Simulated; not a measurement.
# C₅H₅In: one molecule under many settings

How do the results and run time of C₅H₅In respond when the settings are drawn wide?

Computed with an electronic-structure code, Gaussian basis. Level: the settings change from run to run.

1 further run of the same task is left out (for a known fault of the program). Runs told in other sessions of the task aren't counted.

## 1. The geometry

An earlier PBE0-D4 in a triple-zeta def2 set relaxation fixed the geometry. In takes a core potential in def2 sets; no spin-orbit term is included.

SMILES `C#[C][In]([CH3])[C]#C`, 11 atoms, charge 0, spin multiplicity 1.

Atoms are counted from 1 here; the program's logs count them from 0.

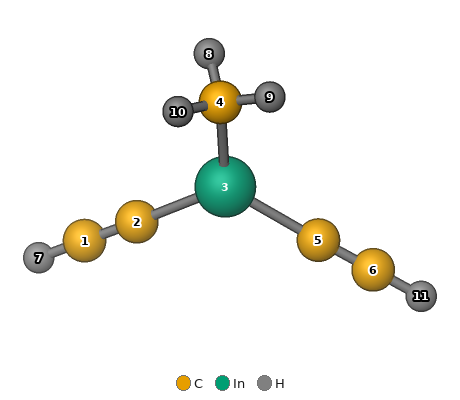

The geometry (carbon amber, indium teal, hydrogen grey); atoms are numbered from 1 in the order of the file.

Geometry (Å):

```xyz
11
C5H5In
C     2.7746   -0.4180   -1.6668
C     1.7436   -0.2610   -1.0541
In   -0.0090   -0.0018    0.0587
C    -0.0539   -0.2627    2.1739
C    -1.7014    0.5232   -1.0523
C    -2.7003    0.8274   -1.6629
H     3.6789   -0.5544   -2.2155
H     0.1082   -1.3155    2.4119
H    -1.0130    0.0525    2.5821
H     0.7481    0.3151    2.6347
H    -3.5757    1.0953   -2.2098
```

## 2. B3LYP/def2-TZVPD

in.yaml reads:

```yaml
crystal:
  periodic: [false, false, false]
  atoms:
    - {symbol: C, position_ang: [2.774629, -0.418036, -1.666768]}
    - {symbol: C, position_ang: [1.743559, -0.261028, -1.054084]}
    - {symbol: In, position_ang: [-0.009037, -0.001840, 0.058730]}
    - {symbol: C, position_ang: [-0.053935, -0.262713, 2.173870]}
    - {symbol: C, position_ang: [-1.701407, 0.523192, -1.052280]}
    - {symbol: C, position_ang: [-2.700277, 0.827377, -1.662859]}
    - {symbol: H, position_ang: [3.678922, -0.554401, -2.215465]}
    - {symbol: H, position_ang: [0.108151, -1.315505, 2.411947]}
    - {symbol: H, position_ang: [-1.012994, 0.052473, 2.582071]}
    - {symbol: H, position_ang: [0.748103, 0.315146, 2.634672]}
    - {symbol: H, position_ang: [-3.575704, 1.095344, -2.209834]}
basis:
  gaussian: {orbitals: def2-TZVPD}
hamiltonian: {xc: {name: B3LYP}}
```

Started as:

```bash
$ dft run in.yaml --threads 4 --pin off --events-out ev --progress --plain --max-ram 10444MiB
```

Output:

```text
Functional definition: B3LYP
  name "B3LYP"
  cite "Stephens, Devlin, Chabalowski & Frisch, J. Phys. Chem. 98, 11623 (1994) doi:10.1021/j100096a001"
  cite "Becke, Phys. Rev. A 38, 3098 (1988) doi:10.1103/PhysRevA.38.3098"
  cite "Lee, Yang & Parr, Phys. Rev. B 37, 785 (1988) doi:10.1103/PhysRevB.37.785"
  cite "Vosko, Wilk & Nusair, Can. J. Phys. 58, 1200 (1980) doi:10.1139/p80-159"
  parameter a0 = 0.2
  parameter ax = 0.72
  parameter ac = 0.81
  exchange = (1 - a0 - ax)*slater_x + ax*b88_x + a0*exact_x
  correlation = (1 - ac)*vwn_rpa_c + ac*lyp_c
1631 factors; their error is unknown
mean field evaluation 1: about -10421.4026 eV, gradient 8.9e1 eV
mean field evaluation 2: about -10403.0617 eV, gradient 1.2e2 eV
mean field evaluation 4: about -10439.6905 eV, gradient 1.7e1 eV
mean field evaluation 8: about -10440.3948 eV, gradient 3.0e-1 eV
mean field evaluation 16: about -10440.4153 eV, gradient 6.2e-4 eV
mean field -10440.41529434 eV, -383.6781852993 hartree, gradient 8.2e-5 eV, S^2 0.000000; 0 other end points of the search recorded, 0 dependent functions left out
reference -10440.41563350 eV, -383.6781977633 hartree; 28, 28 occupied and 258, 258 virtual orbitals, 1631 factors
Total energy: -10440.41563350 eV, -383.6781977633 hartree
```

It took 3.8 s on 4 threads of AMD EPYC 7B13, shared host; peak memory 0.65 GiB.

## 3. r2SCAN50/def2-TZVP

Set apart from the defaults: D4 dispersion, relativity set to scalar.

in.yaml: that of step 2 with these lines changed.

```diff
@@ -15,3 +15,4 @@
 basis:
-  gaussian: {orbitals: def2-TZVPD}
-hamiltonian: {xc: {name: B3LYP}}
+  gaussian: {orbitals: def2-TZVP}
+hamiltonian: {xc: {name: r2SCAN50}, dispersion: d4, pseudopotentials: {relativity: scalar}}
+output: {forces: true}
```

Same command.

Output (excerpt; [...] marks lines left out):

```text
Functional definition: r2SCAN50
  name "r2SCAN50"
  cite "Bursch, Neugebauer, Ehlert & Grimme, J. Chem. Phys. 156, 134105 (2022) doi:10.1063/5.0086040"
  cite "Furness, Kaplan, Ning, Perdew & Sun, J. Phys. Chem. Lett. 11, 8208 (2020) doi:10.1021/acs.jpclett.0c02405"
  cite "Furness, Kaplan, Ning, Perdew & Sun, J. Phys. Chem. Lett. 11, 9248 (2020) doi:10.1021/acs.jpclett.0c03077"
  parent r2scan
[...]
1850 factors; their error is unknown
[...]
mean field -10435.79812902 eV, -383.5085076036 hartree, gradient 6.1e-5 eV, S^2 0.000000; 0 other end points of the search recorded, 0 dependent functions left out
[...]
reference -10435.79813796 eV, -383.5085079318 hartree; 28, 28 occupied and 207, 207 virtual orbitals, 1850 factors
Total energy: -10435.87496282 eV, -383.5113311936 hartree
Relativity: scalar
Atom 0 at     2.774629    -0.418036    -1.666768 Å, force    -0.799571     0.122345     0.469307 eV/Å
Atom 1 at     1.743559    -0.261028    -1.054084 Å, force     0.944814    -0.144886    -0.551417 eV/Å
Atom 2 at    -0.009037    -0.001840     0.058730 Å, force    -0.001012    -0.004828     0.041128 eV/Å
Atom 3 at    -0.053935    -0.262713     2.173870 Å, force     0.009379    -0.015441     0.060847 eV/Å
Atom 4 at    -1.701407     0.523192    -1.052280 Å, force    -0.915387     0.277353    -0.550370 eV/Å
Atom 5 at    -2.700277     0.827377    -1.662859 Å, force     0.774518    -0.235372     0.467414 eV/Å
Atom 6 at     3.678922    -0.554401    -2.215465 Å, force    -0.284688     0.042769     0.173829 eV/Å
Atom 7 at     0.108151    -1.315505     2.411947 Å, force    -0.048496     0.297033    -0.057195 eV/Å
Atom 8 at    -1.012994     0.052473     2.582071 Å, force     0.276046    -0.091398    -0.105893 eV/Å
Atom 9 at     0.748103     0.315146     2.634672 Å, force    -0.230500    -0.163529    -0.120387 eV/Å
Atom 10 at    -3.575704     1.095344    -2.209834 Å, force     0.274897    -0.084045     0.172737 eV/Å
Dipole moment:    -0.005004    -0.026872     0.212992 e Å
```

Run time: 6 s. Hardware: 4 threads of AMD EPYC 7B13, shared host; peak memory 0.79 GiB.

Largest force 1.104 eV/Å, dipole 1.03 D.

## 4. CAM-B3LYP/def2-TZVPP

This run has charge +1, multiplicity 2, coordinates scaled by 0.96, density fitting with def2-universal-jkfit, D4 dispersion, high accuracy.

in.yaml reads:

```yaml
crystal:
  periodic: [false, false, false]
  atoms:
    - {symbol: C, position_ang: [2.663644, -0.401315, -1.600098]}
    - {symbol: C, position_ang: [1.673817, -0.250587, -1.011921]}
    - {symbol: In, position_ang: [-0.008676, -0.001766, 0.056381]}
    - {symbol: C, position_ang: [-0.051778, -0.252204, 2.086915]}
    - {symbol: C, position_ang: [-1.633351, 0.502264, -1.010189]}
    - {symbol: C, position_ang: [-2.592265, 0.794282, -1.596345]}
    - {symbol: H, position_ang: [3.531765, -0.532225, -2.126846]}
    - {symbol: H, position_ang: [0.103825, -1.262885, 2.315469]}
    - {symbol: H, position_ang: [-0.972475, 0.050374, 2.478788]}
    - {symbol: H, position_ang: [0.718179, 0.302540, 2.529285]}
    - {symbol: H, position_ang: [-3.432676, 1.051530, -2.121441]}
basis:
  gaussian: {orbitals: def2-TZVPP, fitting: {mean_field: def2-universal-jkfit}}
total_charge: 1
magnetization: {spin_polarized: true, initial_magnetization: 1}
hamiltonian: {xc: {name: CAM-B3LYP}, dispersion: d4}
accuracy: high
```

The command is unchanged.

Output (excerpt; [...] marks lines left out):

```text
Functional definition: CAM-B3LYP
  name "CAM-B3LYP"
  cite "Yanai, Tew & Handy, Chem. Phys. Lett. 393, 51 (2004) doi:10.1016/j.cplett.2004.06.011"
  cite "Iikura, Tsuneda, Yanai & Hirao, J. Chem. Phys. 115, 3540 (2001) doi:10.1063/1.1383587"
  cite "Becke, Phys. Rev. A 38, 3098 (1988) doi:10.1103/PhysRevA.38.3098"
  cite "Lee, Yang & Parr, Phys. Rev. B 37, 785 (1988) doi:10.1103/PhysRevB.37.785"
  cite "Vosko, Wilk & Nusair, Can. J. Phys. 58, 1200 (1980) doi:10.1139/p80-159"
[...]
  # Exact exchange under (alpha + beta erf(omega r))/r, Becke's under what is left of 1/r.
[...]
683 factors; integrals over basis functions are off by at most 9.0e-1 eV
683 factors; integrals over basis functions are off by at most 1.3e-5 eV
[...]
mean field -10424.31842406 eV, -383.0866362273 hartree, gradient 7.8e-8 eV, S^2 0.766157; 6 other end points of the search recorded, 0 dependent functions left out
reference -10424.31844798 eV, -383.0866371066 hartree; 28, 27 occupied and 247, 248 virtual orbitals, 683 factors
Total energy: -10424.50599771 eV, -383.0935294319 hartree
```

Run time: 24 s. Hardware: 4 threads of AMD EPYC 7B13, shared host; peak memory 1.1 GiB.

⟨S²⟩ 0.766.

## 5. wB97X-V/x2c-TZVPPall

Set apart from the defaults: multiplicity 3, a point charge of 1.00 e beside it.

in.yaml reads:

```yaml
crystal:
  periodic: [false, false, false]
  atoms:
    - {symbol: C, position_ang: [2.774629, -0.418036, -1.666768]}
    - {symbol: C, position_ang: [1.743559, -0.261028, -1.054084]}
    - {symbol: In, position_ang: [-0.009037, -0.001840, 0.058730]}
    - {symbol: C, position_ang: [-0.053935, -0.262713, 2.173870]}
    - {symbol: C, position_ang: [-1.701407, 0.523192, -1.052280]}
    - {symbol: C, position_ang: [-2.700277, 0.827377, -1.662859]}
    - {symbol: H, position_ang: [3.678922, -0.554401, -2.215465]}
    - {symbol: H, position_ang: [0.108151, -1.315505, 2.411947]}
    - {symbol: H, position_ang: [-1.012994, 0.052473, 2.582071]}
    - {symbol: H, position_ang: [0.748103, 0.315146, 2.634672]}
    - {symbol: H, position_ang: [-3.575704, 1.095344, -2.209834]}
basis:
  gaussian: {orbitals: x2c-TZVPPall, point_charges: [{charge: 1.00, position_ang: [8.514, -0.685, 0.929]}]}
magnetization: {spin_polarized: true, initial_magnetization: 2}
hamiltonian: {xc: {name: wB97X-V}}
output: {forces: true}
```

Same command.

Output (excerpt; [...] marks lines left out):

```text
Functional definition: wB97X-V
  name "wB97X-V"
  cite "Mardirossian & Head-Gordon, Phys. Chem. Chem. Phys. 16, 9904 (2014) doi:10.1039/C3CP54374A"
  cite "Becke, J. Chem. Phys. 107, 8554 (1997) doi:10.1063/1.475007"
  cite "Vydrov & Van Voorhis, J. Chem. Phys. 133, 244103 (2010) doi:10.1063/1.3521275"
[...]
      + integral(e_c_pw_opposite_spin*poly(b97_u_opposite, cos0, cos1)) + vv10(b, c)
1850 factors; their error is unknown
379 factors; integrals over basis functions are off by at most 1.0e-5 eV
[...]
mean field -165284.16809586 eV, -6074.0811438897 hartree, gradient 6.1e-6 eV, S^2 2.005178; 2 other end points of the search recorded, 0 dependent functions left out
[...]
reference -165284.16809474 eV, -6074.0811438488 hartree; 43, 41 occupied and 242, 244 virtual orbitals, 1850 factors
Total energy: -165284.16809474 eV, -6074.0811438488 hartree
Relativity: scalar
[...]
Atom 1 at     1.743559    -0.261028    -1.054084 Å, force     0.178543    -0.003588    -0.204695 eV/Å
Atom 2 at    -0.009037    -0.001840     0.058730 Å, force     0.033167    -0.022479     0.219075 eV/Å
Atom 3 at    -0.053935    -0.262713     2.173870 Å, force     0.005329    -0.068930    -0.013753 eV/Å
Atom 4 at    -1.701407     0.523192    -1.052280 Å, force     6.800672    -2.072431     4.141827 eV/Å
Atom 5 at    -2.700277     0.827377    -1.662859 Å, force    -6.862971     2.097001    -4.244260 eV/Å
Atom 6 at     3.678922    -0.554401    -2.215465 Å, force    -0.038871    -0.007125    -0.065449 eV/Å
Atom 7 at     0.108151    -1.315505     2.411947 Å, force    -0.047284     0.008336     0.027087 eV/Å
Atom 8 at    -1.012994     0.052473     2.582071 Å, force     0.010212     0.003437     0.063087 eV/Å
Atom 9 at     0.748103     0.315146     2.634672 Å, force    -0.040129     0.047915     0.023227 eV/Å
Atom 10 at    -3.575704     1.095344    -2.209834 Å, force    -0.034563     0.008630    -0.007893 eV/Å
Dipole moment:    -0.913864     0.199633    -0.161873 e Å
```

It took 1.7 min on 4 threads of AMD EPYC 7B13, shared host; peak memory 2.2 GiB.

Largest force 8.337 eV/Å, dipole 4.56 D, ⟨S²⟩ 2.005.

## 6. B3LYP5/def2-TZVP

in.yaml: that of step 5 with these lines changed.

```diff
@@ -15,5 +15,3 @@
 basis:
-  gaussian: {orbitals: x2c-TZVPPall, point_charges: [{charge: 1.00, position_ang: [8.514, -0.685, 0.929]}]}
-magnetization: {spin_polarized: true, initial_magnetization: 2}
-hamiltonian: {xc: {name: wB97X-V}}
-output: {forces: true}
+  gaussian: {orbitals: def2-TZVP}
+hamiltonian: {xc: {name: B3LYP5}}
```

Launched as before.

Output (excerpt; [...] marks lines left out):

```text
Functional definition: B3LYP5
  name "B3LYP5"
  cite "Stephens, Devlin, Chabalowski & Frisch, J. Phys. Chem. 98, 11623 (1994) doi:10.1021/j100096a001"
  cite "Becke, Phys. Rev. A 38, 3098 (1988) doi:10.1103/PhysRevA.38.3098"
  cite "Lee, Yang & Parr, Phys. Rev. B 37, 785 (1988) doi:10.1103/PhysRevB.37.785"
  cite "Vosko, Wilk & Nusair, Can. J. Phys. 58, 1200 (1980) doi:10.1139/p80-159"
[...]
1585 factors; their error is unknown
[...]
mean field -10434.75801441 eV, -383.4702840966 hartree, gradient 2.4e-5 eV, S^2 0.000000; 0 other end points of the search recorded, 0 dependent functions left out
reference -10434.75833516 eV, -383.4702958837 hartree; 28, 28 occupied and 207, 207 virtual orbitals, 1585 factors
Total energy: -10434.75833516 eV, -383.4702958837 hartree
```

Wall time 2.8 s (4 threads of AMD EPYC 7B13, shared host).

## 7. wB97M-V/def2-mTZVP

Options: finite nuclei, a point charge of 1.00 e beside it.

in.yaml: that of step 6 with these lines changed.

```diff
@@ -15,3 +15,4 @@
 basis:
-  gaussian: {orbitals: def2-TZVP}
-hamiltonian: {xc: {name: B3LYP5}}
+  gaussian: {orbitals: def2-mTZVP, nuclear_model: gaussian, point_charges: [{charge: 1.00, position_ang: [6.299, 0.950, -0.830]}]}
+hamiltonian: {xc: {name: wB97M-V}}
+output: {forces: true}
```

Same command.

Output (excerpt; [...] marks lines left out):

```text
Functional definition: wB97M-V
  name "wB97M-V"
  cite "Mardirossian & Head-Gordon, J. Chem. Phys. 144, 214110 (2016) doi:10.1063/1.4952647"
  cite "Becke, J. Chem. Phys. 107, 8554 (1997) doi:10.1063/1.475007"
  cite "Vydrov & Van Voorhis, J. Chem. Phys. 133, 244103 (2010) doi:10.1063/1.3521275"
  # Of w^i u^j: cxij and so on, Table III.
[...]
  gx(w, u) = 1 - cx + cx01*u + cx10*w
  gss(w, u) = css00 + css04*u^4 + css10*w + css20*w^2 + css43*w^4*u^3
  gos(w, u) = cos00 + cos10*w + (cos20 + cos21*u)*w^2 + (cos60 + cos61*u)*w^6
[...]
      + integral(e_c_pw_mod_opposite_spin*gos(b97_w_opposite, b97_u_opposite)) + vv10(b, c)
1493 factors; integrals over basis functions are off by at most 1.1e-3 eV
376 factors; integrals over basis functions are off by at most 9.3e-6 eV
[...]
Atom 1 at     1.743559    -0.261028    -1.054084 Å, force     0.640405    -0.014685    -0.286597 eV/Å
Atom 2 at    -0.009037    -0.001840     0.058730 Å, force    -0.818050     0.044837     0.299098 eV/Å
Atom 3 at    -0.053935    -0.262713     2.173870 Å, force     0.150674    -0.010479    -0.109926 eV/Å
Atom 4 at    -1.701407     0.523192    -1.052280 Å, force    -0.072505     0.051593    -0.151314 eV/Å
Atom 5 at    -2.700277     0.827377    -1.662859 Å, force     0.190557    -0.046682     0.093289 eV/Å
Atom 6 at     3.678922    -0.554401    -2.215465 Å, force    -0.221257    -0.160966    -0.184901 eV/Å
Atom 7 at     0.108151    -1.315505     2.411947 Å, force    -0.025654     0.067909     0.058235 eV/Å
Atom 8 at    -1.012994     0.052473     2.582071 Å, force     0.082354    -0.020973    -0.019532 eV/Å
Atom 9 at     0.748103     0.315146     2.634672 Å, force    -0.074629    -0.043685     0.090792 eV/Å
Atom 10 at    -3.575704     1.095344    -2.209834 Å, force     0.009089    -0.012109     0.025782 eV/Å
Dipole moment:    -0.435794    -0.033305     0.286906 e Å
```

Wall time 7 s (4 threads of AMD EPYC 7B13, shared host); peak memory 0.55 GiB.

Largest force 0.872 eV/Å, dipole 2.51 D.

## 8. r2SCAN/STO-3G

Options: charge +1, multiplicity 2, rVV10 dispersion.

in.yaml: that of step 7 with these lines changed.

```diff
@@ -15,4 +15,6 @@
 basis:
-  gaussian: {orbitals: def2-mTZVP, nuclear_model: gaussian, point_charges: [{charge: 1.00, position_ang: [6.299, 0.950, -0.830]}]}
-hamiltonian: {xc: {name: wB97M-V}}
+  gaussian: {orbitals: STO-3G}
+total_charge: 1
+magnetization: {spin_polarized: true, initial_magnetization: 1}
+hamiltonian: {xc: {name: r2SCAN}, dispersion: rvv10}
 output: {forces: true}
```

Same command.

Output (excerpt; [...] marks lines left out):

```text
Functional definition: r2SCAN+rVV10
  name "r2SCAN+rVV10"
  cite "Furness, Kaplan, Ning, Perdew & Sun, J. Phys. Chem. Lett. 11, 8208 (2020) doi:10.1021/acs.jpclett.0c02405"
  cite "Furness, Kaplan, Ning, Perdew & Sun, J. Phys. Chem. Lett. 11, 9248 (2020) doi:10.1021/acs.jpclett.0c03077"
  cite "Vydrov & Van Voorhis, J. Chem. Phys. 133, 244103 (2010) doi:10.1063/1.3521275"
  cite "Sabatini, Gorni & de Gironcoli, Phys. Rev. B 87, 041108(R) (2013) doi:10.1103/PhysRevB.87.041108"
  cite "Ning et al., Phys. Rev. B 106, 075422 (2022) doi:10.1103/PhysRevB.106.075422"
  parent "r2scan"
[...]
773 factors; integrals over basis functions are off by at most 1.3e-4 eV
[...]
mean field -159884.18392400 eV, -5875.6353858146 hartree, gradient 4.9e-6 eV, S^2 0.754781; 8 other end points of the search recorded, 0 dependent functions left out
[...]
Atom 1 at     1.743559    -0.261028    -1.054084 Å, force    -4.738371     0.668470     3.256521 eV/Å
Atom 2 at    -0.009037    -0.001840     0.058730 Å, force     0.057845     0.225877    -1.952534 eV/Å
Atom 3 at    -0.053935    -0.262713     2.173870 Å, force     0.070022     0.154733    -1.509415 eV/Å
Atom 4 at    -1.701407     0.523192    -1.052280 Å, force     4.574226    -1.450860     3.257121 eV/Å
Atom 5 at    -2.700277     0.827377    -1.662859 Å, force    -1.709590     0.496694    -0.856101 eV/Å
Atom 6 at     3.678922    -0.554401    -2.215465 Å, force     0.923164    -0.123139    -0.688144 eV/Å
Atom 7 at     0.108151    -1.315505     2.411947 Å, force     0.036435    -0.390450    -0.056099 eV/Å
Atom 8 at    -1.012994     0.052473     2.582071 Å, force    -0.365746     0.148065     0.046308 eV/Å
Atom 9 at     0.748103     0.315146     2.634672 Å, force     0.286829     0.272662     0.045680 eV/Å
Atom 10 at    -3.575704     1.095344    -2.209834 Å, force    -0.888458     0.288676    -0.686528 eV/Å
Dipole moment:     0.005050     0.001909    -0.042862 e Å
```

It took 8 s on 4 threads of AMD EPYC 7B13, shared host.

Largest force 5.800 eV/Å, ⟨S²⟩ 0.755.

## 9. PBE-QIDH/def2-TZVP

Options: the search for lower states set to off.

in.yaml: that of step 8 with these lines changed.

```diff
@@ -15,6 +15,5 @@
 basis:
-  gaussian: {orbitals: STO-3G}
-total_charge: 1
-magnetization: {spin_polarized: true, initial_magnetization: 1}
-hamiltonian: {xc: {name: r2SCAN}, dispersion: rvv10}
+  gaussian: {orbitals: def2-TZVP}
+hamiltonian: {xc: {name: PBE-QIDH}}
+scf: {lower_state_search: off}
 output: {forces: true}
```

Launched as before.

Output (excerpt; [...] marks lines left out):

```text
Functional definition: PBE-QIDH
  name "PBE-QIDH"
  cite "Brémond, Sancho-García, Pérez-Jiménez & Adamo, J. Chem. Phys. 141, 031101 (2014) doi:10.1063/1.4890314"
  cite "Perdew, Burke & Ernzerhof, Phys. Rev. Lett. 77, 3865 (1996) doi:10.1103/PhysRevLett.77.3865"
[...]
1718 factors; integrals over basis functions are off by at most 1.2e-3 eV
[...]
mean field -10414.38086203 eV, -382.7214375585 hartree, gradient 4.3e-6 eV, S^2 0.000000; 0 other end points of the search recorded, 0 dependent functions left out
9 core orbitals not correlated: weight in the atoms' cores, before any rotation towards them, 1.000 or more for the frozen orbitals, at most 0.000 for the correlated occupied ones
reference -10414.38087775 eV, -382.7214381363 hartree; 19, 19 occupied and 207, 207 virtual orbitals, 1718 factors
second order -32.31722831 eV of doubles, -0.00000000 eV of singles
[...]
Atom 2 at    -0.009037    -0.001840     0.058730 Å, force     0.001146    -0.000851     0.000366 eV/Å
Atom 3 at    -0.053935    -0.262713     2.173870 Å, force     0.007019     0.000819    -0.043261 eV/Å
Atom 4 at    -1.701407     0.523192    -1.052280 Å, force     0.259040    -0.080952     0.173442 eV/Å
Atom 5 at    -2.700277     0.827377    -1.662859 Å, force    -0.257213     0.078671    -0.163065 eV/Å
Atom 6 at     3.678922    -0.554401    -2.215465 Å, force    -0.116082     0.017441     0.071107 eV/Å
Atom 7 at     0.108151    -1.315505     2.411947 Å, force    -0.021641     0.123519    -0.026639 eV/Å
Atom 8 at    -1.012994     0.052473     2.582071 Å, force     0.115554    -0.037691    -0.042345 eV/Å
Atom 9 at     0.748103     0.315146     2.634672 Å, force    -0.097199    -0.066192    -0.051405 eV/Å
Atom 10 at    -3.575704     1.095344    -2.209834 Å, force     0.111661    -0.033982     0.070316 eV/Å
Dipole moment:    -0.004853    -0.026126     0.206717 e Å
Checks for a lower state left out: starts, cluster_reference, orbital_swaps, neighbouring_geometries, increment
```

It took 14 s on 4 threads of AMD EPYC 7B13, shared host; peak memory 0.84 GiB.

Largest force 0.322 eV/Å, dipole 1.00 D.

## 10. The runs in one table

| level | charge | multiplicity | geometry | functions | energy (eV) | time |
| --- | --- | --- | --- | --- | --- | --- |
| B3LYP/def2-TZVPD | 0 | 1 | relaxed | 286 | -10440.416 | 3.8 s |
| r2SCAN50/def2-TZVP | 0 | 1 | relaxed | 235 | -10435.875 | 6 s |
| CAM-B3LYP/def2-TZVPP | 1 | 2 | scaled | 275 | -10424.506 | 24 s |
| wB97X-V/x2c-TZVPPall | 0 | 3 | relaxed, point charge | 285 | -165284.168 | 1.7 min |
| B3LYP5/def2-TZVP | 0 | 1 | relaxed | 235 | -10434.758 | 2.8 s |
| wB97M-V/def2-mTZVP | 0 | 1 | relaxed, point charge | 146 | -10434.430 | 7 s |
| r2SCAN/STO-3G | 1 | 2 | relaxed | 57 | -159884.184 | 8 s |
| PBE-QIDH/def2-TZVP | 0 | 1 | relaxed | 235 | -10425.153 | 14 s |

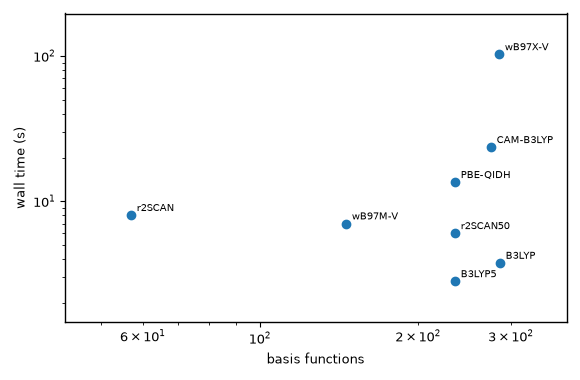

Wall time against the number of basis functions (shared host).

## 11. Outcome

| quantity | value |
| --- | --- |
| runs | 8 |
| quickest | B3LYP5/def2-TZVP, 2.8 s |
| slowest | wB97X-V/x2c-TZVPPall, 1.7 min |
| spread of total energies, same state and geometry | 15.3 eV |
| dipole, same state and geometry | 1.00 to 1.03 D |

**Reading.** Run time spans a factor of 36, from B3LYP5/def2-TZVP to wB97X-V/x2c-TZVPPall. The jobs differ in tasks and options as well as level. Total energies at one charge and spin differ by 15 eV between levels, so only differences within one level mean anything. Some of these runs are scalar-relativistic and others not, which shifts the totals of all-electron atoms past neon by several eV an atom and more; core potentials, where a basis has them, take the core out of the total altogether. At the PBE0-D4/def2-TZVP geometry and in the same state, the sound runs without point charges leave forces up to 1.10 eV/Å (r2SCAN50/def2-TZVP).
